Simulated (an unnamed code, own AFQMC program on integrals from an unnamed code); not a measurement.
# RuOF (doublet): quantum Monte Carlo beside coupled cluster at angle O2–Ru1–F3 = 159.6°, def2-SVP, part 2 of 2

unnamed code, Gaussian basis, and an in-house AFQMC program on its integrals; all values are calculated; def2-SVP, frozen cores. The steps go on from the part before.

## Step 12: CCSDT(Q) on UHF

Input file in.yaml:

```yaml
crystal:
  periodic: [false, false, false]
  atoms:
    - {symbol: Ru, position_ang: [-0.078705, 0.000000, -0.063604]}
    - {symbol: O, position_ang: [0.207305, 0.000000, -1.653179]}
    - {symbol: F, position_ang: [0.244121, 0.000000, 1.730584]}
basis:
  gaussian: {orbitals: def2-SVP}
magnetization: {spin_polarized: true, initial_magnetization: 1}
correlation: {method: ccsdt_q, electrons: outside_noble_gas}
```

Command:

```bash
> dft run in.yaml --threads 1 --pin off --events-out ev --progress --plain --max-ram 24576MiB --backend cuda --devices 0, --max-vram 18GiB
```

The program printed, shortened:

```text
Functional definition: HF
  name "HF"
  cite "Fock, Z. Phys. 61, 126 (1930) doi:10.1007/BF01340294"
  parent pbe
[...]
1052 factors; integrals over basis functions are off by at most 1.5e-7 eV
[...]
mean field -7297.58328727 eV, -268.1812393277 hartree, gradient 2.2e-8 eV, S^2 1.972122; 61 other end points of the search recorded, 0 dependent functions left out
determinant -7297.58328727 eV, -268.1812393277 hartree, with singles and doubles -7313.18117569 eV, -268.7544511544 hartree
determinant -7297.57870546 eV, -268.1810709493 hartree, with singles and doubles -7313.19040765 eV, -268.7547904225 hartree
determinant -7297.56346018 eV, -268.1805106956 hartree, with singles and doubles -7313.27720279 eV, -268.7579800852 hartree
determinant -7297.56304908 eV, -268.1804955878 hartree, with singles and doubles -7313.30255126 eV, -268.7589116242 hartree
[...]
determinant -7297.33416901 eV, -268.1720844004 hartree, with singles and doubles -7313.56147520 eV, -268.7684269036 hartree
determinant -7297.21603705 eV, -268.1677431308 hartree, with singles and doubles -7313.52099831 eV, -268.7669394052 hartree
determinant -7297.21245067 eV, -268.1676113340 hartree, with singles and doubles -7313.54373004 eV, -268.7677747811 hartree
6 core orbitals not correlated: weight in the atoms' cores, before any rotation towards them, 0.990 or more for the frozen orbitals, at most 0.007 for the correlated occupied ones
reference -7297.33416901 eV, -268.1720844004 hartree; 11, 10 occupied and 42, 43 virtual orbitals, 1052 factors
second order -15.51056460 eV of doubles, -0.00000000 eV of singles
cycle   1  -14.49719362 eV  change     1.0e0 eV  update   2.4e-1
[...]
cycle  54  -17.10330713 eV  change    1.6e-6 eV  update   1.5e-6
perturbative correction -0.16438660 eV, -0.0060410960 hartree
Total energy: -7314.60186273 eV, -268.8066604403 hartree
```

Wall time 44 s (1 × NVIDIA H100 80GB HBM3 with 1 thread of AMD EPYC 7R13 (Zen 3), shared host); peak host memory 1.7 GiB.

From the report: ⟨S²⟩ of the determinant 1.766 (pure doublet: 0.75); correlation -17.2677 eV; T1 0.105; largest double amplitude 0.07. The determinant is far from a pure spin state, so its energy mixes those of several spin states (harmless only where they are near-degenerate, as at dissociation).

## Step 13: Phaseless AFQMC, CISD trial on UHF

It reads the integrals that the CCSD(T) run on this determinant wrote.

Command:

```bash
> afqmc ham --method phaseless --trial cisd --walkers 4000 --populations 20 --least-time 60 --time-step 0.005 --steps-per-block 50 --equilibration-blocks 40 --max-blocks 4000 --target-error 0.00028 --factor-cut 1e-05 --start spin_pure --seed 8496 --release-times 0.24,0.48,0.8,1.2 --release-step 0.04 --release-every 4 --taylor-order 6
```

The program printed:

```text
orbitals 53  electrons 11 10  factors 442 of 588
reference energy -268.17207130 Eh
CCSD correlation -0.59634274 Eh in 26 cycles, weight of the determinant in the CISD state 0.5824
energy of the start -268.594059 Eh
 block  time / (1/Eh)  mean weight  energy / Eh
     1     0.250  1.0018  -268.701768
     2     0.500  1.0012  -268.750444
     3     0.750  1.0004  -268.770688
     4     1.000  1.0005  -268.779810
     5     1.250  0.9999  -268.790525
     6     1.500  0.9999  -268.795548
     7     1.750  1.0002  -268.799420
     8     2.000  0.9989  -268.795993
     9     2.250  0.9997  -268.798500
    10     2.500  1.0001  -268.796765
    13     3.250  0.9996  -268.801874
    19     4.750  0.9994  -268.799727
    25     6.250  0.9994  -268.802210
    31     7.750  1.0004  -268.809972
    37     9.250  0.9999  -268.803751
    43    10.750  1.0004  -268.807423
    49    12.250  0.9999  -268.796470
    55    13.750  1.0002  -268.805344
    61    15.250  1.0005  -268.803588
    67    16.750  1.0002  -268.799181
    73    18.250  0.9999  -268.806240
    79    19.750  1.0001  -268.803001
    85    21.250  1.0000  -268.796408
    91    22.750  1.0002  -268.800214
    97    24.250  1.0006  -268.807410
   103    25.750  0.9999  -268.802862
   109    27.250  0.9999  -268.799827
   115    28.750  0.9999  -268.798748
   121    30.250  1.0002  -268.801106
   127    31.750  0.9993  -268.799813
   133    33.250  1.0006  -268.795455
   139    34.750  1.0001  -268.804353
   145    36.250  0.9998  -268.801593
   151    37.750  0.9995  -268.798616
   157    39.250  1.0003  -268.801524
   163    40.750  0.9999  -268.809278
   169    42.250  1.0003  -268.802835
   175    43.750  1.0002  -268.802680
   181    45.250  0.9996  -268.794819
   187    46.750  1.0005  -268.798654
   193    48.250  1.0001  -268.801613
   199    49.750  0.9996  -268.795735
   205    51.250  1.0004  -268.798735
   211    52.750  0.9995  -268.795551
   217    54.250  0.9999  -268.791849
   223    55.750  0.9998  -268.798354
   229    57.250  1.0001  -268.799089
   235    58.750  1.0001  -268.795813
   241    60.250  1.0004  -268.800588
error from the spread of 20 populations
released: time / (1/Eh)  energy / Eh  error  mean overlap
  0.24  -268.801170  0.000619  0.9967
  0.48  -268.801962  0.000509  0.9944
  0.80  -268.803398  0.000562  0.9876
  1.20  -268.798549  0.003832  0.9833
energy -268.800392 +/- 0.000692 Eh
```

Hardware: 1 × NVIDIA H100 80GB HBM3 with 2 threads of AMD EPYC 7R13 (Zen 3), shared host.

Energy -7314.4313 ± 0.0188 eV. Caveats: constraint bias not in the error; error above the target; large difference.

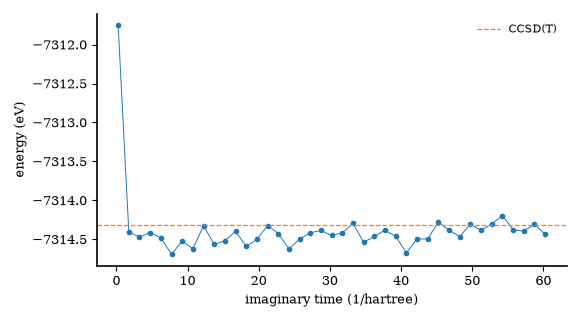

Block energies along the walk.

## Step 14: AFQMC on the ladder

On the ROHF determinant, counted from CCSD(T) (a yardstick, not exact):

| level | energy (eV) | from CCSD(T) (meV) | statistical error (meV) |
| --- | --- | --- | --- |
| HF | -7297.0351 | +17437.9 |  |
| MP2 | -7314.4071 | +65.9 |  |
| CCSD | -7313.5762 | +896.8 |  |
| CCSD(T) | -7314.4730 | 0.0 |  |
| Phaseless AFQMC, CISD trial, step 0.005, 4000 walkers | -7314.5018 | -28.8 | 12.1 |

On the UHF determinant, counted from CCSD(T) (a yardstick, not exact):

| level | energy (eV) | from CCSD(T) (meV) | statistical error (meV) |
| --- | --- | --- | --- |
| HF | -7297.3338 | +16987.5 |  |
| MP2 | -7312.8443 | +1477.0 |  |
| CCSD | -7313.5611 | +760.2 |  |
| CCSD(T) | -7314.3213 | 0.0 |  |
| Phaseless AFQMC, CISD trial, step 0.005, 4000 walkers | -7314.4313 | -109.9 | 18.8 |

The functionals' totals stand on their own zeros and serve differences with other points: PBE -7337.685 eV; r2SCAN -7340.030 eV; PBE0 -7335.619 eV; B3LYP -7341.805 eV; wB97M-V -7336.971 eV; B2PLYP -7331.795 eV.

## Step 15: Summary of results

What follows sums up all 2 parts.

```
                                        quantity              value
Phaseless AFQMC, CISD trial on ROHF from CCSD(T)   -28.8 ± 12.1 meV
 Phaseless AFQMC, CISD trial on UHF from CCSD(T)  -109.9 ± 18.8 meV
```

What this shows: On ROHF the phaseless walk with the CISD trial lies -28.8 meV from CCSD(T), within three error bars. On UHF the phaseless walk with the CISD trial lies -109.9 meV from CCSD(T), 6 times its error bar. Error bars are statistical and leave out the constraint, the time step and what remains of the start. Ru carries a core potential, and spin-orbit coupling is left out.
